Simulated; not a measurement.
**Geometry relaxation of HF**

- system: HF
- method: RKS PBE0-D4/def2-TZVP

Figures and captions count atoms from 1; the log counts them from 0 in places.

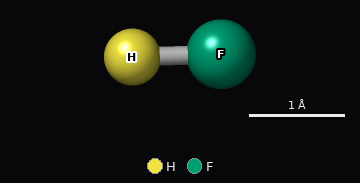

*The input geometry (ball-and-stick view, seen at a tilt).*

Bond lengths as drawn: F–H 0.93 Å.

**Input file**
```yaml
crystal:
  periodic: [false, false, false]
  atoms:
    - {symbol: H, position_ang: [-1.656677, -0.662156, 0.010999]}
    - {symbol: F, position_ang: [-2.459687, -0.581355, 0.482850]}
basis:
  gaussian: {orbitals: def2-TZVP}
hamiltonian: {xc: pbe0, dispersion: d4}
relax: {f_tol: 0.005, max_steps: 200}
```

Hardware: 4 threads of Oxide Virtual Turin-like, 27 GiB of memory available, shared host.

Run as:
```bash
dft run in.yaml --threads 4 --pin off --events-out ev --progress --plain --max-ram 9574MiB
```

**Log**
```
Functional definition: PBE0
  name "PBE0"
  cite "Adamo & Barone, J. Chem. Phys. 110, 6158 (1999) doi:10.1063/1.478522"
  cite "Perdew, Burke & Ernzerhof, Phys. Rev. Lett. 77, 3865 (1996) doi:10.1103/PhysRevLett.77.3865"
  parent pbe
  parameter a = 0.25
  parameter kappa = 0.804
  parameter beta = 0.06672455060314922
  exchange = (1 - a)*pbe_x(kappa = kappa, mu = beta*pi^2/3) + a*exact_x
  correlation = pbe_c(beta = beta)
200 factors; their error is unknown
mean field evaluation 1: about -2730.4142 eV, gradient 3.1e1 eV
mean field evaluation 2: about -2729.1021 eV, gradient 4.6e1 eV
mean field evaluation 4: about -2731.7826 eV, gradient 1.3e-1 eV
mean field evaluation 8: about -2731.7953 eV, gradient 1.1e-2 eV
mean field -2731.79525749 eV, -100.3916240353 hartree, gradient 6.8e-6 eV, S^2 0.000000; 0 other end points of the search recorded, 0 dependent functions left out
the calculation of the forces begins
reference -2731.79526614 eV, -100.3916243533 hartree; 5, 5 occupied and 32, 32 virtual orbitals, 200 factors
relax step   1: F+E_penalty+E_count = -2731.79677564 eV  Δ(F+E_penalty+E_count) = +0.000e0 eV  max|allowed force component| = 7.328e-1 eV/Å  Δτ_max = 0.0000 Å  (21 SCF iters, accepted)
these checks for a lower state are left out or cut short: starts, cluster_reference, orbital_swaps, neighbouring_geometries, increment
200 factors; their error is unknown
mean field evaluation 16: about -2731.7887 eV, gradient 1.5e-3 eV
mean field -2731.80140868 eV, -100.3918500875 hartree, gradient 2.5e-5 eV, S^2 0.000000; 0 other end points of the search recorded, 0 dependent functions left out
the calculation of the forces begins
reference -2731.80141716 eV, -100.3918503993 hartree; 5, 5 occupied and 32, 32 virtual orbitals, 200 factors
relax step   2: F+E_penalty+E_count = -2731.80292299 eV  Δ(F+E_penalty+E_count) = -6.147e-3 eV  max|allowed force component| = 1.600e-1 eV/Å  Δτ_max = 0.0059 Å  (25 SCF iters, accepted)
these checks for a lower state are left out or cut short: starts, cluster_reference, orbital_swaps, neighbouring_geometries, increment
200 factors; their error is unknown
mean field -2731.80169956 eV, -100.3918607773 hartree, gradient 2.5e-5 eV, S^2 0.000000; 0 other end points of the search recorded, 0 dependent functions left out
the calculation of the forces begins
reference -2731.80170800 eV, -100.3918610873 hartree; 5, 5 occupied and 32, 32 virtual orbitals, 200 factors
relax step   3: F+E_penalty+E_count = -2731.80321282 eV  Δ(F+E_penalty+E_count) = -2.898e-4 eV  max|allowed force component| = 6.308e-3 eV/Å  Δτ_max = 0.0016 Å  (25 SCF iters, accepted)
these checks for a lower state are left out or cut short: starts, cluster_reference, orbital_swaps, neighbouring_geometries, increment
200 factors; their error is unknown
mean field evaluation 32: about -2731.7890 eV, gradient 2.0e-5 eV
mean field -2731.80169967 eV, -100.3918607812 hartree, gradient 2.5e-5 eV, S^2 0.000000; 0 other end points of the search recorded, 0 dependent functions left out
the calculation of the forces begins
reference -2731.80170811 eV, -100.3918610913 hartree; 5, 5 occupied and 32, 32 virtual orbitals, 200 factors
relax step   4: F+E_penalty+E_count = -2731.80321299 eV  Δ(F+E_penalty+E_count) = -1.768e-7 eV  max|allowed force component| = 4.891e-3 eV/Å  Δτ_max = 0.0001 Å  (25 SCF iters, accepted)
```

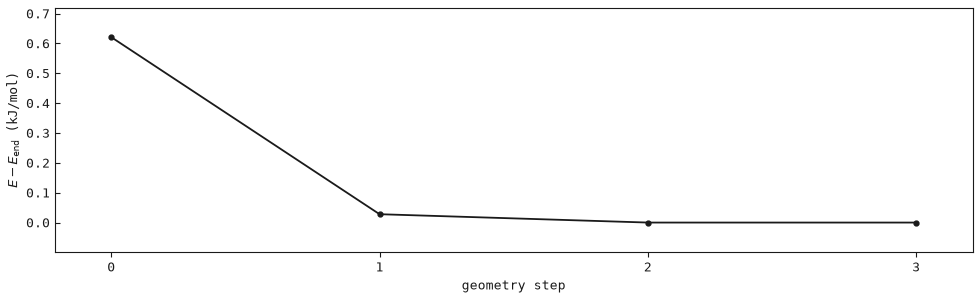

*Progress of the relaxation, step by step (the first geometry is step 0 here and step 1 in the log).*

The largest moves after the best rigid fit, 0.007 Å, are those of H1 and F2. Largest moves by element: F 0.007 Å, H 0.007 Å. Among the contacts that change: H1–F2 0.935 → 0.920 Å. After 3 geometry steps the energy has fallen by 0.62 kJ/mol. Largest force component: 0.73 eV/Å at the start, 0.0049 eV/Å at the end. (Atoms are counted from 1 in the order of the input.)

```
200 factors; their error is unknown
mean field -2731.80169967 eV, -100.3918607812 hartree, gradient 2.5e-5 eV, S^2 0.000000; 1 other end points of the search recorded, 0 dependent functions left out
the calculation of the forces begins
reference -2731.80170811 eV, -100.3918610913 hartree; 5, 5 occupied and 32, 32 virtual orbitals, 200 factors
Total energy: -2731.80322143 eV, -100.3919167049 hartree
Atom 0 at    -1.663004    -0.661519     0.014717 Å, force    -0.004891     0.000492     0.002874 eV/Å
Atom 1 at    -2.453360    -0.581992     0.479132 Å, force     0.004891    -0.000492    -0.002874 eV/Å
Dipole moment:     0.344313    -0.034646    -0.202319 e Å
```

**Trajectory as extended XYZ (Å, eV, eV/Å), 4 frames, from step=1 to step=4**
```
2
Properties=species:S:1:pos:R:3:forces:R:3 step=1 energy=-2731.79678
H    -1.6567   -0.6622    0.0110   -0.7328   0.0737   0.4306
F    -2.4597   -0.5814    0.4829    0.7328  -0.0737  -0.4306
2
Properties=species:S:1:pos:R:3:forces:R:3 step=2 energy=-2731.80292
H    -1.6617   -0.6616    0.0140   -0.1600   0.0161   0.0940
F    -2.4547   -0.5819    0.4799    0.1600  -0.0161  -0.0940
2
Properties=species:S:1:pos:R:3:forces:R:3 step=3 energy=-2731.80321
H    -1.6631   -0.6615    0.0148    0.0063  -0.0006  -0.0037
F    -2.4533   -0.5820    0.4791   -0.0063   0.0006   0.0037
2
Properties=species:S:1:pos:R:3:forces:R:3 step=4 energy=-2731.80321
H    -1.6630   -0.6615    0.0147   -0.0049   0.0005   0.0029
F    -2.4534   -0.5820    0.4791    0.0049  -0.0005  -0.0029
```

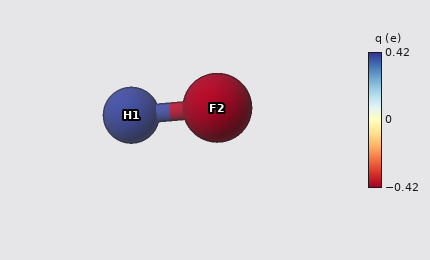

*Mulliken charges, as the colour of each atom (ball-and-stick view, seen at a tilt; atoms are numbered from 1 in the order of the input; Mulliken charges depend strongly on the basis).*

By element: H +0.40 and F −0.40 e.

**Key numbers**

| quantity | value |
| --- | --- |
| outcome | converged |
| total energy | −2731.8032 eV |
| mean-field energy | −2731.8017 eV |
| dispersion energy | −0.0015 eV |
| SCF solution under orbital rotations | stable |
| largest force (length of the vector) at the end | 0.006 eV/Å |
| dipole moment | 1.93 D |
| peak memory | 0.52 GiB |

The PBE0-D4/def2-TZVP relaxation behind this (2 atoms in its input) needed 0.45 s (wall time) on 4 threads of virtual AMD Turin. The machine was shared, so the time is rough. The program was a development build.
